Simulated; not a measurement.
# Geometry relaxation of YSe

YSe (2 atoms in the cell), computed with DFT r2SCAN, scalar-relativistic, plane waves, PAW, no spin polarisation.

The structure was made by swapping elements on the sites of another compound; it need not be a known phase. It belongs to a series of runs on one base structure; here: Te -> Se on all its sites, cell and atoms relaxed.

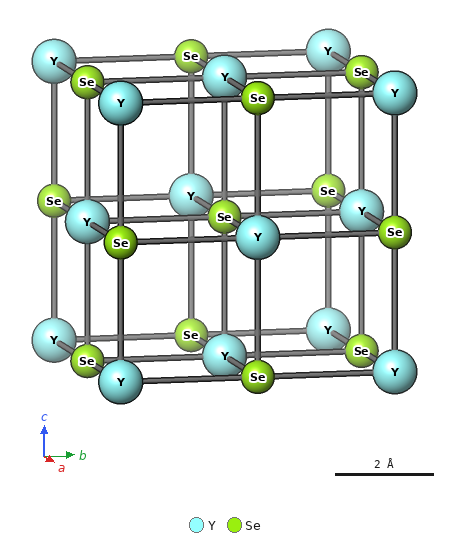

Fig. 1: The starting structure (ball-and-stick view of the cell 4 times as large as that of the calculation, set on its symmetry axes, seen slightly off an axis). An atom can appear more than once, as a periodic image.

The input
```yaml
crystal:
  lattice:
    - [0.0, 2.8800073483, 2.8800073483]
    - [2.8800073483, 0.0, 2.8800073483]
    - [2.8800073483, 2.8800073483, 0.0]
  atoms:
    - { symbol: "Y", position: [0.0, 0.0, 0.0] }
    - { symbol: Se, position: [0.5, 0.5, 0.5] }
basis:
  ecutwfc: 500
kpoints:
  mp_grid: { grid: [12, 12, 12] }
hamiltonian:
  xc: r2scan
scf:
  occupations: { method: gaussian, width: 0.1 }
output:
  forces: true
  stress: true
  eigenvalues: true
  write_density: true
  write_potential: true
  elf: true
  volumetric_format: npy
relax:
  adjacent_minimum: "off"
  f_tol: 0.01
  max_steps: 60
  cell: { stress_tol: 0.1 }
```

Command:
```bash
dft run input.yaml --threads 1 --pin off --max-ram 2560MiB --backend cpu --events-out ev --progress --plain --runs-dir out
```

What the program printed
```
Engine: dft, aarch64-unknown-linux-gnu
Pseudopotentials: kind: paw
Pseudopotential: Y, paw, valence charge 11, recommended cutoff 500 eV (meta_gga), Y.paw
Pseudopotential: Se, paw, valence charge 16, recommended cutoff 500 eV (meta_gga), Se.paw
Functional definition: r2SCAN
  parameter k0 = 0.174
  parameter k1 = 0.065
  parameter a1 = 4.9479
  exchange = r2scan_x(k0 = k0, k1 = k1, a1 = a1)
  correlation = r2scan_c
Crystal: 2 atoms, lattice volume = 47.776 Å³
Basis set: ecut = 500 eV, 1243 PW (Γ), exchange–correlation on 120×120×120 points (64 copies of the dense FFT grid, shifted against one another)
Bands: 18, of which v1, the nominal top of the filled ones, is band 14 counted from 1 (13 counted from 0)
Symmetry: 48 space group operations
Space group: Fm-3m (ITA 225), of the structure as read, at distance tolerance 3.6e-5 Å
k-points: 72 of 1728
Non-local potential: Y, projectors of the file, l = 0: 3, l = 1: 2, l = 2: 2, l = 3: 1
Non-local potential: Se, projectors of the file, l = 0: 2, l = 1: 2, l = 2: 3, l = 3: 1
PAW form: soft (Blöchl's): semilocal exchange-correlation on the pseudo side does not see the compensation charge
PAW frozen core: Y, regenerated for the run's functional (the file was generated under x = pbe(κ = 0.804, μ = 0.2195149727645171), c = pbe(β = 0.06672455060314922))
PAW frozen core: Se, regenerated for the run's functional (the file was generated under x = pbe(κ = 0.804, μ = 0.2195149727645171), c = pbe(β = 0.06672455060314922))
PAW one-centre angular grid: Y, 590 points (default); XC on 160 Gauss nodes
PAW one-centre angular grid: Se, 590 points (default); XC on 160 Gauss nodes
Initial density: superposition of atomic densities (neutral atoms: chi_scale 0, normalization atom), corrected by the library's trained network
Initial wavefunctions: pseudopotential atomic-orbital guess
Functional: x = r2scan, c = r2scan; τ floored in thin density (d = 2e-4 eV/Å³)
SCF iter   1: F=—  HF=-9341.848251 eV  |F-HF|=—  |Δ(HF+E_count)|=         —  Δρ=5.98e-3  dr2=2.83e-2  dr2_τ=9.87e-3  ethr=1.77e-3  ⟨swp⟩=5.7  Hψ=6050  notcnv=0
preconditioner: auto → Kerker (q_TF=auto, 2.481 Å⁻¹)  [metal: Δε(μ)=0.084 eV  Ē_g=9.522 eV  σ=0.100 eV  W_gap=0.39  n_scr=14 (ndim 8)  ℏωp=16.1 eV  f_vac=0.000  D(μ)=0.57/eV (n_scr^D=0)]
SCF iter   2: F=—  HF=-9341.897264 eV  |F-HF|=—  |Δ(HF+E_count)|=   4.90e-2  Δρ=4.01e-3  dr2=1.27e-2  dr2_τ=1.39e-4  ethr=1.05e-4  ⟨swp⟩=3.0  Hψ=3147  notcnv=0  defer=21
SCF iter   3: F=—  HF=-9341.894774 eV  |F-HF|=—  |Δ(HF+E_count)|=   2.49e-3  Δρ=1.13e-3  dr2=1.02e-3  dr2_τ=3.98e-5  ethr=4.70e-5  ⟨swp⟩=2.0  Hψ=1608  notcnv=0  defer=21
SCF iter   4: F=—  HF=-9341.894697 eV  |F-HF|=—  |Δ(HF+E_count)|=   7.68e-5  Δρ=5.50e-4  dr2=6.86e-5  dr2_τ=4.86e-6  ethr=3.78e-6  ⟨swp⟩=2.2  Hψ=2205  notcnv=0  defer=21
SCF iter   5: F=—  HF=-9341.894731 eV  |F-HF|=—  |Δ(HF+E_count)|=   3.44e-5  Δρ=1.45e-4  dr2=1.40e-5  dr2_τ=3.22e-7  ethr=2.54e-7  ⟨swp⟩=2.4  Hψ=1812  notcnv=0  defer=21
SCF iter   6: F=—  HF=-9341.894736 eV  |F-HF|=—  |Δ(HF+E_count)|=   4.82e-6  Δρ=3.63e-5  dr2=8.08e-7  dr2_τ=2.31e-8  ethr=5.19e-8  ⟨swp⟩=2.0  Hψ=1606  notcnv=0  defer=21
SCF iter   7: F=-9341.894737 eV  HF=-9341.894737 eV  |F-HF|=5.08e-8  |Δ(HF+E_count)|=   7.65e-7  Δρ=8.22e-6  dr2=5.07e-8  dr2_τ=6.89e-10  ethr=3.70e-10  ⟨swp⟩=10.0  Hψ=9570  notcnv=0
SCF 1 converged in 7 iterations: F = -9341.894737 eV  dr2 = 5.07e-8
  Residual-converged pass: ⟨swp⟩=1.0  Hψ=1584  notcnv=0  max |occ|·‖R‖ = 7.1e-9 eV (tolerance 1.0e-8 eV)  dr2=5.07e-8  dr2_τ=6.89e-10  dr2_onsite=6.17e-10  max |Δocc| = 3.8e-11
  greatest PAW one-centre occupation: 1.000 electrons in one spin orbital (limit 2), on the Se atom at site 1 (counted from 0), in its partial waves of l = 2
relax step   1: F+E_penalty+E_count = -9341.89473695 eV  Δ(F+E_penalty+E_count) = +0.000e0 eV  max|allowed force component| = 2.482e-30 eV/Å  Δτ_max = 0.0000 Å  P = -0.046 GPa  Ω = 47.776 Å³  (7 SCF iters, dr2 threshold 1.00e-7 eV, accepted)
Initial density: handed on by an earlier stage of this run
Initial wavefunctions: pseudopotential atomic-orbital guess (no wavefunctions were taken with the density)
iter 1 solved again at ethr=3.56e-8 eV; its pass at ethr=3.10e-3 eV (dr2=9.62e-6 eV) is discarded
SCF iter   1: F=—  HF=-9341.894737 eV  |F-HF|=—  |Δ(HF+E_count)|=         —  Δρ=8.24e-6  dr2=5.09e-8  dr2_τ=6.70e-10  ethr=3.56e-8  ⟨swp⟩=3.0  Hψ=9939  notcnv=0
preconditioner: auto → Kerker (q_TF=auto, 2.481 Å⁻¹)  [metal: Δε(μ)=0.048 eV  Ē_g=9.394 eV  σ=0.100 eV  W_gap=0.26  n_scr=14 (ndim 8)  ℏωp=16.1 eV  f_vac=0.000  D(μ)=0.54/eV (n_scr^D=0)]
SCF iter   2: F=—  HF=-9341.894737 eV  |F-HF|=—  |Δ(HF+E_count)|=   4.54e-7  Δρ=6.26e-6  dr2=2.93e-8  dr2_τ=1.98e-10  ethr=1.89e-10  ⟨swp⟩=1.9  Hψ=1510  notcnv=0
SCF iter   3: F=—  HF=-9341.894737 eV  |F-HF|=—  |Δ(HF+E_count)|=   4.10e-8  Δρ=1.08e-6  dr2=7.07e-10  dr2_τ=5.88e-11  ethr=1.08e-10  ⟨swp⟩=2.0  Hψ=1854  notcnv=0
SCF iter   4: F=—  HF=-9341.894737 eV  |F-HF|=—  |Δ(HF+E_count)|=  8.48e-10  Δρ=4.28e-7  dr2=1.35e-10  dr2_τ=2.00e-12  ethr=2.62e-12  ⟨swp⟩=2.0  Hψ=2281  notcnv=0
SCF iter   5: F=-9341.894737 eV  HF=-9341.894737 eV  |F-HF|=1.82e-12  |Δ(HF+E_count)|=  5.46e-12  Δρ=1.02e-7  dr2=7.60e-12  dr2_τ=5.26e-13  ethr=1.00e-12  ⟨swp⟩=5.9  Hψ=5088  notcnv=0
SCF 2 converged in 5 iterations: F = -9341.894737 eV  dr2 = 7.60e-12
relax step   2: F+E_penalty+E_count = -9341.89473697 eV  Δ(F+E_penalty+E_count) = -1.919e-8 eV  max|allowed force component| = 2.777e-30 eV/Å  Δτ_max = 0.0000 Å  P = -0.047 GPa  Ω = 47.776 Å³  stress off target by 4.66e-2 GPa  SCF on the basis re-selected at this cell (its energy is not comparable with the rows above)  (5 SCF iters)
```

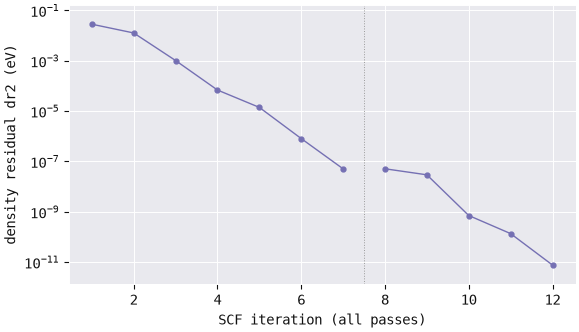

Fig. 2: Convergence of the self-consistent field: density residual dr2 against the SCF iteration. The dotted lines part the SCF passes of the relaxation: geometry steps, rejected trials and re-solves on a re-selected basis. The passes take 7 and 5 iterations.

```
basis re-selected at this cell: Δ(F+E_penalty+E_count) = -1.919e-8 eV, ΔP = -0.000 GPa vs the last step (what re-selecting the basis moved, of the pressure what is left beyond the Pulay correction that the steps carried, after the strain that the cell walked since its last selection, with what the two solves' SCF thresholds leave and, on support functions, any second-order correction that the steps lacked; it is no measure of the basis error at this ecutwfc). This SCF's stress stands 4.66e-2 GPa from its target on what of the cell is left free (relax.cell.stress_tol is 1.00e-1 GPa) and its largest allowed force component is 2.78e-30 eV/Å (relax.f_tol is 1.00e-2 eV/Å): within both
SCF converged after 5 iterations
Free energy (F): -9341.894737 eV
Harris-Foulkes:  -9341.894737 eV  (|F-HF|=1.82e-12)
Internal energy: -9341.892049 eV  (E = F + TS)
E sigma→0 (E₀):  -9341.893393 eV
Entropy (-TS):   -0.002688 eV (-1.344 meV/atom)
Fermi energy:    12.898200 eV
--- Per-component energies (eV) ---
  E_band       = -457.318049
  E_kinetic    = 427.331741
  E_local      = -2908.993141  (includes V_loc(G=0)·N_el)
  E_nonlocal   = -546.190123
  E_hartree    = 1363.303685
  E_xc         = -268.835475
  E_vxc        = -330.874934  (∫ρ·V_xc dr)
  E_paw        = -4766.562823  (= ΣΔE_a)
  E_vpaw       = 157.673629  (= ΣTr[D̂ρ^β])
  E_aug_tail   = -0.000203  (compensation charges beyond the density's cutoff)
  E_vtau       = 17.127724  (kinetic-family band-sum trace: ∫τ·v_τ [+ j·A + Jᵃ·Aᵃ] dr)
  E_ewald      = -2640.026988
  E_core_change = -1.918724  (= ΣΔE_core)
  E_smearing   = -0.002688  (= −TS)
  E_closure    = 0.000000  (closes the sum)
  Σ components = -9341.894737   (vs F -9341.894737, Δ=0.00e0)
--- Forces (eV/Å), atoms counted from 1 ---
  atom   1  Y     -0.00000000     0.00000000    -0.00000000
  atom   2  Se     0.00000000    -0.00000000    -0.00000000
  max |Σ_I F_I| component: 3.12e-30 eV/Å
--- Stress (GPa, compression-positive) ---
       -0.046577      -0.000000       0.000000
       -0.000000      -0.046577      -0.000000
        0.000000      -0.000000      -0.046577
  P = ⅓ Tr σ = -0.0466 GPa (-0.466 kbar)
--- Band table (eV; the first three rows and the last of 72) ---
  k-point 0: bands = ["-37.2527", "-37.2527", "-37.2418", "-37.2418", "-37.2418", "-32.5932", "-11.8982", "-11.8982", "-11.8982", "-3.1205", "9.3642", "9.3642", "9.3642", "12.6691", "12.6691", "12.6691", "13.4690", "13.4690"]
  k-point 1: bands = ["-37.2527", "-37.2527", "-37.2418", "-37.2418", "-37.2418", "-32.5922", "-11.9176", "-11.8992", "-11.8992", "-3.0569", "8.9352", "9.1646", "9.1646", "12.7623", "12.8014", "12.8014", "13.7800", "13.7800"]
  k-point 2: bands = ["-37.2527", "-37.2527", "-37.2418", "-37.2418", "-37.2418", "-32.5893", "-11.9698", "-11.9020", "-11.9020", "-2.8793", "8.0369", "8.7235", "8.7235", "12.9049", "13.1418", "13.1418", "14.5970", "14.5970"]
  k-point 71: bands = ["-37.2534", "-37.2527", "-37.2417", "-37.2417", "-37.2414", "-32.5715", "-12.0323", "-12.0323", "-11.9927", "-2.3152", "7.2723", "7.3431", "7.3431", "13.7038", "13.7038", "15.3051", "15.8536", "16.0785"]
--- Relaxed structure (1 steps of the walk, 1 accepted, 1 SCFs on fresh bases) ---
  F+E_penalty+E_count = -9341.89473697 eV   max|allowed force component| = 2.777e-30 eV/Å   (the final SCF, on the basis selected at the relaxed cell)
  cell:  # Å, volume = 47.7761 Å³
    - [0.0, 2.8800073483, 2.8800073483]
    - [2.8800073483, 0.0, 2.8800073483]
    - [2.8800073483, 2.8800073483, 0.0]
  atoms:
    - { symbol: Y, position: [0.0, 0.0, 0.0] }
    - { symbol: Se, position: [0.5, 0.5, 0.5] }
```

Trajectory as extended XYZ (Å, eV, eV/Å), 2 frames, from step=1 to step=2
```
2
Lattice="0.0000 2.8800 2.8800 2.8800 0.0000 2.8800 2.8800 2.8800 0.0000" Properties=species:S:1:pos:R:3:forces:R:3 step=1 energy=-9341.89474 pressure_GPa=-0.05
Y     0.0000    0.0000    0.0000    0.0000   0.0000   0.0000
Se    2.8800    2.8800    2.8800    0.0000   0.0000   0.0000
2
Lattice="0.0000 2.8800 2.8800 2.8800 0.0000 2.8800 2.8800 2.8800 0.0000" Properties=species:S:1:pos:R:3:forces:R:3 step=2 energy=-9341.89474 pressure_GPa=-0.05
Y     0.0000    0.0000    0.0000    0.0000   0.0000   0.0000
Se    2.8800    2.8800    2.8800    0.0000   0.0000   0.0000
```

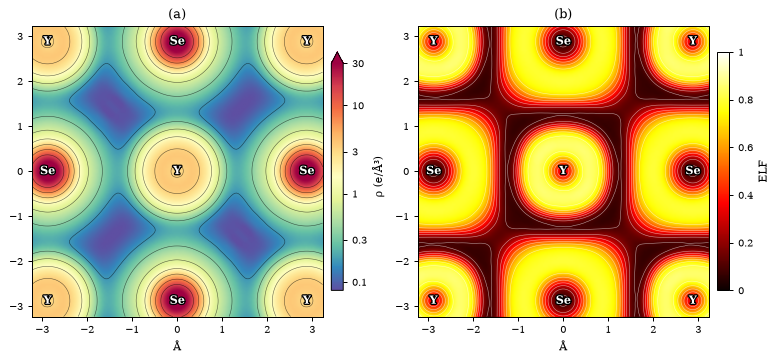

Fig. 3: (a) valence charge density (pseudo); (b) electron localisation function on the (001) plane of the conventional cell. Y–Se (2.88 Å): ρ at the midpoint is about 0.23 e/Å³; the ELF is about 0.25 at the midpoint (no shared pair; the contact is polar). Away from the nuclei the density in this plane falls to 0.08 e/Å³ at its lowest. The strong features right at Y lie inside the PAW spheres (semicore, d or f shells) and say nothing about bonding. The fields are those of the smooth PAW valence density.

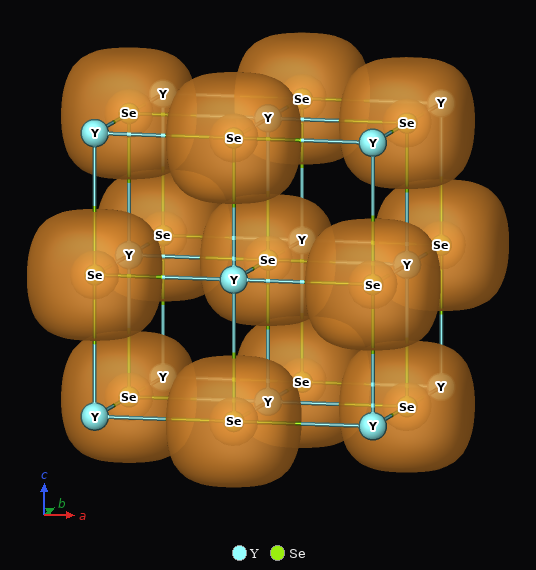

Fig. 4: Isosurface of the electron localisation function at 0.55 (orange), seen slightly off an axis. Core shells and regions of very low density are left out. Sticks mark near contacts. The outline is the cell set on symmetry axes. Values along the shortest contacts: Y–Se (2.88 Å): the ELF is about 0.25 at the midpoint (no shared pair; the contact is polar).

Key numbers

- outcome: converged
- space group (tolerance 0.01 Å): Fm-3m (225)
- electrons treated: 27
- free energy: −9341.8947 eV
- Fermi energy: 12.898 eV
- gap on the k-point mesh: none (metallic)
- pressure: −0.05 GPa
- final volume: 47.78 Å³
- largest force (length of the vector) at the end: under 0.001 eV/Å
- final cell: a = 4.073 Å, b = 4.073 Å, c = 4.073 Å, α = 60.00°, β = 60.00°, γ = 60.00°
- hardware: 1 thread of Arm Neoverse V2, 24 GiB of memory available, shared host
- wall time: 16 s
- peak memory: 0.49 GiB
